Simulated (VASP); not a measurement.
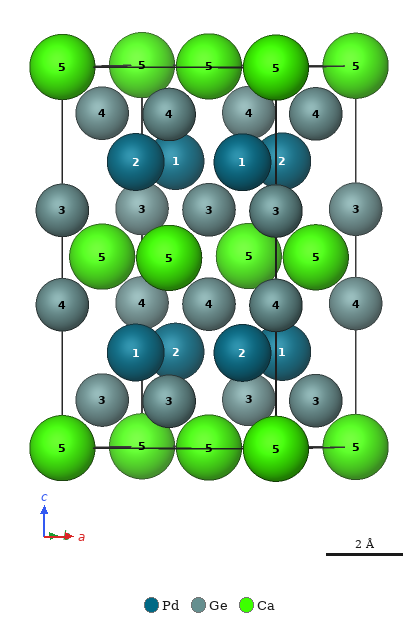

**Figure 1.** The structure as given in the input (spheres-only view of the cell 4 times as large as that of the calculation, set on its symmetry axes, seen at an oblique angle; atoms are numbered from 1 in the order of the input).

Run report: CaGe$_{2}$Pd$_{2}$, geometry relaxation (part 1 of 2)

- system: CaGe$_{2}$Pd$_{2}$ (5 atoms in the cell)
- method: Kohn-Sham DFT of a periodic cell, PBE, VASP PAW PBE potentials, recommended, no spin polarisation (VASP 6.6.1)

The structure derives from a Materials Project entry. It belongs to a series of runs on one base structure; here: strain = 0.02.

**INCAR**
```
  PREC = Accurate
  ENCUT = 520
  EDIFF = 1E-6
  ISMEAR = -1
  SIGMA = 0.05
  LREAL = False
  LASPH = True
  NELM = 80
  ALGO = Fast
  ISIF = 2
  LWAVE = False
  LCHARG = False
  GGA = PE
  IBRION = 2
  NSW = 40
  EDIFFG = -0.02
```

**KPOINTS**
```
Automatic mesh
0
Gamma
  7 7 7
```

**POSCAR**
```
CaGe2Pd2
1.0
   -2.1330346284      2.1330346284      5.0560525547
    2.1330346284     -2.1330346284      5.0560525547
    2.1761262370      2.1761262370     -5.0560525547
Pd Ge Ca
2 2 1
Direct
    0.2500000000      0.7500000000      0.5000000000
    0.7500000000      0.2500000000      0.5000000000
    0.6237858000      0.6237858000      0.0000000000
    0.3762142000      0.3762142000      0.0000000000
    0.0000000000      0.0000000000      0.0000000000
```

Run as:
```bash
cat potpaw_PBE.64/Pd/POTCAR potpaw_PBE.64/Ge_d/POTCAR potpaw_PBE.64/Ca_sv/POTCAR > POTCAR
mpirun -np 1 vasp_std > vasp.out
```

**OSZICAR**
```
N       E                     dE             d eps       ncg     rms          rms(c)
DAV:   1     0.595186403353E+03    0.59519E+03   -0.28420E+04  5168   0.376E+03
DAV:   2     0.648899362121E+02   -0.53030E+03   -0.52068E+03  4368   0.881E+02
DAV:   3    -0.200897827148E+02   -0.84980E+02   -0.83155E+02  4832   0.203E+02
DAV:   4    -0.254951279839E+02   -0.54053E+01   -0.53609E+01  6486   0.581E+01
DAV:   5    -0.256872305411E+02   -0.19210E+00   -0.19190E+00  7008   0.937E+00    0.108E+01
RMM:   6    -0.251272529290E+02    0.55998E+00   -0.56035E+00  5301   0.108E+01    0.571E+00
RMM:   7    -0.249290065878E+02    0.19825E+00   -0.68138E-01  5202   0.492E+00    0.310E+00
RMM:   8    -0.249022777363E+02    0.26729E-01   -0.14496E-01  5423   0.244E+00    0.646E-01
RMM:   9    -0.248950037789E+02    0.72740E-02   -0.48163E-02  6082   0.134E+00    0.123E-01
RMM:  10    -0.248958405689E+02   -0.83679E-03   -0.13184E-02  6793   0.662E-01    0.808E-02
RMM:  11    -0.248965134730E+02   -0.67290E-03   -0.71227E-03  7343   0.435E-01    0.927E-02
RMM:  12    -0.248966721730E+02   -0.15870E-03   -0.34492E-03  7114   0.319E-01    0.329E-02
RMM:  13    -0.248968806717E+02   -0.20850E-03   -0.24680E-03  7530   0.218E-01    0.236E-02
RMM:  14    -0.248970417551E+02   -0.16108E-03   -0.16084E-03  7409   0.171E-01    0.179E-02
RMM:  15    -0.248971714079E+02   -0.12965E-03   -0.13016E-03  7171   0.146E-01    0.229E-02
RMM:  16    -0.248972568355E+02   -0.85428E-04   -0.84347E-04  7093   0.128E-01    0.246E-02
RMM:  17    -0.248973280794E+02   -0.71244E-04   -0.71048E-04  7034   0.115E-01    0.370E-02
RMM:  18    -0.248973923183E+02   -0.64239E-04   -0.58197E-04  6961   0.104E-01    0.502E-02
RMM:  19    -0.248974353556E+02   -0.43037E-04   -0.45195E-04  6846   0.940E-02    0.451E-02
RMM:  20    -0.248974834311E+02   -0.48076E-04   -0.38898E-04  6933   0.941E-02    0.668E-02
RMM:  21    -0.248975043930E+02   -0.20962E-04   -0.30967E-04  6853   0.804E-02    0.568E-02
RMM:  22    -0.248975239389E+02   -0.19546E-04   -0.27050E-04  6698   0.714E-02    0.486E-02
RMM:  23    -0.248975433366E+02   -0.19398E-04   -0.20736E-04  6276   0.630E-02    0.474E-02
RMM:  24    -0.248975612549E+02   -0.17918E-04   -0.18422E-04  6077   0.572E-02    0.470E-02
RMM:  25    -0.248975685937E+02   -0.73389E-05   -0.15203E-04  6457   0.564E-02    0.339E-02
RMM:  26    -0.248975790685E+02   -0.10475E-04   -0.13870E-04  6388   0.507E-02    0.251E-02
RMM:  27    -0.248975893406E+02   -0.10272E-04   -0.10454E-04  5905   0.439E-02    0.254E-02
RMM:  28    -0.248975980918E+02   -0.87512E-05   -0.94650E-05  5684   0.404E-02    0.238E-02
RMM:  29    -0.248976054220E+02   -0.73303E-05   -0.75382E-05  5506   0.372E-02    0.240E-02
RMM:  30    -0.248976114652E+02   -0.60431E-05   -0.67081E-05  5570   0.344E-02    0.225E-02
RMM:  31    -0.248976164477E+02   -0.49826E-05   -0.54644E-05  5604   0.324E-02    0.213E-02
RMM:  32    -0.248976205742E+02   -0.41264E-05   -0.49305E-05  6016   0.316E-02    0.166E-02
RMM:  33    -0.248976242517E+02   -0.36776E-05   -0.40358E-05  5398   0.266E-02    0.154E-02
RMM:  34    -0.248976274813E+02   -0.32296E-05   -0.34505E-05  5637   0.258E-02    0.130E-02
RMM:  35    -0.248976302521E+02   -0.27708E-05   -0.29079E-05  5091   0.230E-02    0.114E-02
RMM:  36    -0.248976326226E+02   -0.23705E-05   -0.24005E-05  4951   0.213E-02    0.113E-02
RMM:  37    -0.248976345870E+02   -0.19644E-05   -0.20652E-05  4670   0.202E-02    0.114E-02
RMM:  38    -0.248976362524E+02   -0.16654E-05   -0.17691E-05  4573   0.194E-02    0.117E-02
RMM:  39    -0.248976379828E+02   -0.17303E-05   -0.15777E-05  4966   0.183E-02    0.138E-02
RMM:  40    -0.248976393320E+02   -0.13492E-05   -0.12974E-05  4632   0.168E-02    0.154E-02
RMM:  41    -0.248976402452E+02   -0.91321E-06   -0.10894E-05  4398   0.154E-02    0.148E-02
RMM:  42    -0.248976411749E+02   -0.92967E-06   -0.96092E-06  4193   0.150E-02
   1 F= -.24897641E+02 E0= -.24886764E+02  d E =-.248976E+02
       N       E                     dE             d eps       ncg     rms          rms(c)
DAV:   1    -0.248980998668E+02   -0.45962E-03   -0.26976E-01  5164   0.286E+00    0.622E-02
RMM:   2    -0.248983295696E+02   -0.22970E-03   -0.24877E-03  5284   0.380E-01    0.342E-02
RMM:   3    -0.248984020206E+02   -0.72451E-04   -0.72582E-04  5531   0.189E-01    0.161E-02
RMM:   4    -0.248984165891E+02   -0.14568E-04   -0.15807E-04  6110   0.835E-02    0.674E-03
RMM:   5    -0.248984180501E+02   -0.14610E-05   -0.18134E-05  5489   0.264E-02    0.382E-03
RMM:   6    -0.248984184228E+02   -0.37274E-06   -0.63706E-06  4319   0.148E-02
   2 F= -.24898418E+02 E0= -.24887709E+02  d E =-.777248E-03
       N       E                     dE             d eps       ncg     rms          rms(c)
DAV:   1    -0.248984463746E+02   -0.28325E-04   -0.22214E-02  5390   0.819E-01    0.178E-02
RMM:   2    -0.248984649335E+02   -0.18559E-04   -0.20517E-04  5128   0.108E-01    0.975E-03
RMM:   3    -0.248984710882E+02   -0.61547E-05   -0.62773E-05  5323   0.546E-02    0.517E-03
RMM:   4    -0.248984720725E+02   -0.98429E-06   -0.13786E-05  4559   0.248E-02    0.216E-03
RMM:   5    -0.248984721356E+02   -0.63110E-07   -0.23979E-06  3508   0.115E-02
   3 F= -.24898472E+02 E0= -.24887805E+02  d E =-.830961E-03
```

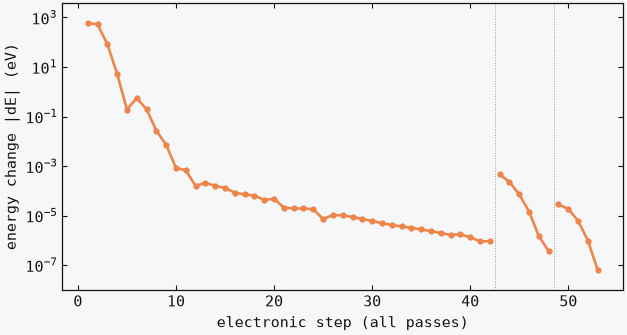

**Figure 2.** Convergence of the self-consistent field: energy change |dE| against the electronic step. Each stretch between dotted lines is the SCF of one geometry step of a relaxation. The 3 ionic steps take 5 to 42 electronic steps each. The density is held fixed in the first few steps, and dE rises again when its update begins.

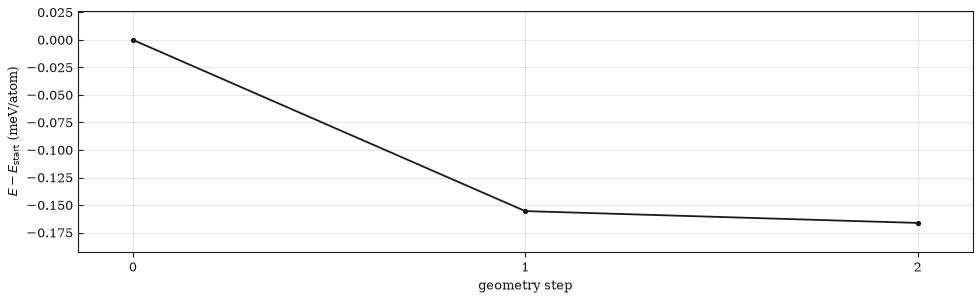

**Figure 3.** Progress of the relaxation, step by step (steps are counted from 0). The energy falls by 0.2 meV per atom in 2 geometry steps. Largest force component: 0.11 eV/Å at the start, 0.003 eV/Å at the end. The largest moves, 0.007 Å, are those of Ge3 and Ge4. Pd and Ca stay in place. The lattice vectors keep their values. Among the contacts that change: Ge3–Ge4 2.503 → 2.489 Å, Ge3–Ca5 3.804 → 3.811 Å. The space group stays Fmmm (No. 69). (Atoms are counted from 1 in the order of the input.)

**Parts of OUTCAR**
```
PREC = Accurate
   ENCUT = 520
   EDIFF = 1E-6
   ISMEAR = -1
   LREAL = False
   LASPH = True
   NELM = 80
   ISIF = 2
   GGA = PE
   IBRION = 2
   NSW = 40
   EDIFFG = -0.02

 ion  position               nearest neighbor table
   1  0.250  0.750  0.500-   4 2.50   3 2.50   4 2.50   3 2.50   2 3.02   2 3.02   2 3.08   2 3.08

   2  0.750  0.250  0.500-   4 2.50   3 2.50   4 2.50   3 2.50   1 3.02   1 3.02   1 3.08   1 3.08

   3  0.624  0.624  0.000-   4 2.50   2 2.50   1 2.50   1 2.50   2 2.50
   4  0.376  0.376  0.000-   3 2.50   2 2.50   1 2.50   1 2.50   2 2.50
   5  0.000  0.000  0.000-

  LATTYP: Found a face centered orthorhombic cell.
 ALAT       =     6.0331330010
 B/A-ratio  =     1.0202020202
 C/A-ratio  =     1.6760951744

  Lattice vectors:

 A1 = (   2.1761262370,   2.1761262370,   5.0560525547)
 A2 = (   2.1330346284,  -2.1330346284,   5.0560525547)
 A3 = (   4.3091608654,   0.0430916086,   0.0000000000)

Analysis of symmetry for initial positions (statically):
=====================================================================
 Subroutine PRICEL returns:
 Original cell was already a primitive cell.

 Routine SETGRP: Setting up the symmetry group for a
 face centered orthorhombic supercell.

 Subroutine GETGRP returns: Found  8 space group operations
 (whereof  8 operations were pure point group operations)
 out of a pool of  8 trial point group operations.

The static configuration has the point symmetry D_2h.

Analysis of symmetry for dynamics (positions and initial velocities):
=====================================================================
 Subroutine PRICEL returns:
 Original cell was already a primitive cell.

 Routine SETGRP: Setting up the symmetry group for a
 face centered orthorhombic supercell.

 Subroutine GETGRP returns: Found  8 space group operations
 (whereof  8 operations were pure point group operations)
 out of a pool of  8 trial point group operations.

The dynamic configuration has the point symmetry D_2h.

 Subroutine INISYM returns: Found  8 space group operations
 (whereof  8 operations are pure point group operations),
 and found     1 'primitive' translations

----------------------------------------------------------------------------------------

                                     Primitive cell

  volume of cell :      93.8758

  direct lattice vectors                    reciprocal lattice vectors
    -2.133034628  2.133034628  5.056052555    -0.002320870  0.232086952  0.098891377
     2.133034628 -2.133034628  5.056052555     0.232086952 -0.002320870  0.098891377
     2.176126237  2.176126237 -5.056052555     0.229766082  0.229766082  0.000000000

  length of vectors
     5.887558143  5.887558143  5.919013282     0.252288018  0.252288018  0.324938310

  position of ions in fractional coordinates (direct lattice)
     0.250000000  0.750000000  0.500000000
     0.750000000  0.250000000  0.500000000
     0.623785800  0.623785800  0.000000000
     0.376214200  0.376214200  0.000000000
     0.000000000  0.000000000  0.000000000

  ion indices of the primitive-cell ions
   primitive index   ion index
                 1           1
                 2           2
                 3           3
                 4           4
                 5           5

----------------------------------------------------------------------------------------

 KPOINTS: Automatic mesh

Automatic generation of k-mesh.
 Grid dimensions read from file:
 generate k-points for:    7    7    7

 Generating k-lattice:

  Cartesian coordinates                     Fractional coordinates (reciprocal lattice)
    -0.000331553  0.033155279  0.014127340     0.142857143  0.000000000 -0.000000000
     0.033155279 -0.000331553  0.014127340     0.000000000  0.142857143 -0.000000000
     0.032823726  0.032823726  0.000000000     0.000000000  0.000000000  0.142857143

  Length of vectors
     0.036041145  0.036041145  0.046419759

  Shift w.r.t. Gamma in fractional coordinates (k-lattice)
     0.000000000  0.000000000  0.000000000

 Subroutine IBZKPT returns following result:
 ===========================================

 Found     64 irreducible k-points:

 Following reciprocal coordinates:
            Coordinates               Weight
  0.000000  0.000000  0.000000      1.000000
  0.142857 -0.000000  0.000000      8.000000
  0.285714  0.000000  0.000000      8.000000
  0.428571 -0.000000  0.000000      8.000000
  0.142857  0.142857  0.000000      4.000000
  0.285714  0.142857  0.000000      8.000000
  0.428571  0.142857  0.000000      8.000000
 -0.428571  0.142857  0.000000      8.000000
 -0.285714  0.142857  0.000000      8.000000
 -0.142857  0.142857  0.000000      2.000000
  0.285714  0.285714  0.000000      4.000000
  0.428571  0.285714  0.000000      8.000000
 -0.428571  0.285714 -0.000000      8.000000
 -0.285714  0.285714  0.000000      2.000000
  0.428571  0.428571  0.000000      4.000000
 -0.428571  0.428571  0.000000      2.000000
  0.000000  0.000000  0.142857      2.000000
  0.142857  0.000000  0.142857      8.000000
  0.285714  0.000000  0.142857      8.000000
  0.428571 -0.000000  0.142857      8.000000
 -0.428571  0.000000  0.142857      8.000000
 -0.285714  0.000000  0.142857      4.000000
  0.142857  0.142857  0.142857      4.000000
  0.285714  0.142857  0.142857      8.000000
 [... further k-points ...]
   k-points           NKPTS =     64   k-points in BZ     NKDIM =     64   number of bands    NBANDS=     34
   number of dos      NEDOS =    301   number of ions     NIONS =      5
   total plane-waves  NPLWV = 110592
   dimension x,y,z NGX =    48 NGY =   48 NGZ =   48
   dimension x,y,z NGXF=    96 NGYF=   96 NGZF=   96
   ions per type =               2   2   1
   NGX,Y,Z   is equivalent  to a cutoff of  13.55, 13.55, 13.48 a.u.
   NGXF,Y,Z  is equivalent  to a cutoff of  27.11, 27.11, 26.96 a.u.
 SYSTEM =  unknown system
   PREC   = accura    normal or accurate (medium, high low for compatibility)
   ISTART =      0    job   : 0-new  1-cont  2-samecut
   ICHARG =      2    charge: 1-file 2-atom 10-const
   ISPIN  =      1    spin polarized calculation?
   LNONCOLLINEAR =      F non collinear calculations
   LSORBIT =      F    spin-orbit coupling
   LASPH  =      T    aspherical Exc in radial PAW
   ENCUT  =  520.0 eV  38.22 Ry    6.18 a.u.  10.95 10.95 11.01*2*pi/ulx,y,z
   NELM   =     80;   NELMIN=  2; NELMDL= -5     # of ELM steps
   EDIFF  = 0.1E-05   stopping-criterion for ELM
   LREAL  =      F    real-space projection
   EDIFFG = -.2E-01   stopping-criterion for IOM
   NSW    =     40    number of steps for IOM
   IBRION =      2    ionic relax: 0-MD 1-quasi-New 2-CG
   NFREE  =      1    steps in history (QN), initial steepest desc. (CG)
   ISIF   =      2    stress and relaxation
   ISYM   =      2    0-nonsym 1-usesym 2-fastsym
   POTIM  = 0.5000    time-step for ionic-motion
   TEBEG  =    0.0;   TEEND  =   0.0 temperature during run
   PSTRESS=    0.0 pullay stress
   NELECT =      58.0000    total number of electrons
   NUPDOWN=      -1.0000    fix difference up-down
   EMIN   =  10.00;   EMAX   =-10.00  energy-range for DOS
   EFERMI =   0.00;   METHOD = LEGACY
   ISMEAR =    -1;   SIGMA  =   0.05  broadening in eV -4-tet -1-fermi 0-gaus
   EFERMI_NEDOS =   21; number of points for ismear=-14 and -15
   IALGO  =     68    algorithm
   IMIX   =      4    mixing-type and parameters
     AMIX     =   0.40;   BMIX     =  1.00
     AMIX_MAG =   1.60;   BMIX_MAG =  1.00
  volume/ion in A,a.u.               =      18.78       126.70
  Fermi-wavevector in a.u.,A,eV,Ry     =   1.394332  2.634906 26.451940  1.944163
  Thomas-Fermi vector in A             =   2.517892
   LORBIT       =      0    0 simple, 1 ext, 2 COOP (PROOUT), +10 PAW based schemes
   GGA     = PE    functional components
   LHFCALC =     F    Hartree Fock is set to
   AEXX    =    0.0000 exact exchange contribution
   IVDW    =     0    specifies the selected vdW correction
   LEPSILON=     F    determine dielectric tensor
   LRPA    =     F    only Hartree local field effects (RPA)
 conjugate gradient relaxation of ions
 non-spin polarized calculation
 RMM-DIIS sequential band-by-band and
  energy-cutoff  :      520.00
  volume of cell :       93.88
 maximum number of plane-waves:      2553
 NGX is ok and might be reduce to    48
   NGX = 21   NGY = 21   NGZ = 23

--------------------------------------- Ionic step        1  -------------------------------------------

 number of electron      58.0000004 magnetization

 Free energy of the ion-electron system (eV)
  ---------------------------------------------------
  ext. energy  EPLUGINS =         0.00000000
  ---------------------------------------------------
  free energy    TOTEN  =       -24.89764117 eV

  energy without entropy =      -24.87588695  energy(sigma->0) =      -24.88676406

------------------------ aborting loop because EDIFF is reached ----------------------------------------
```
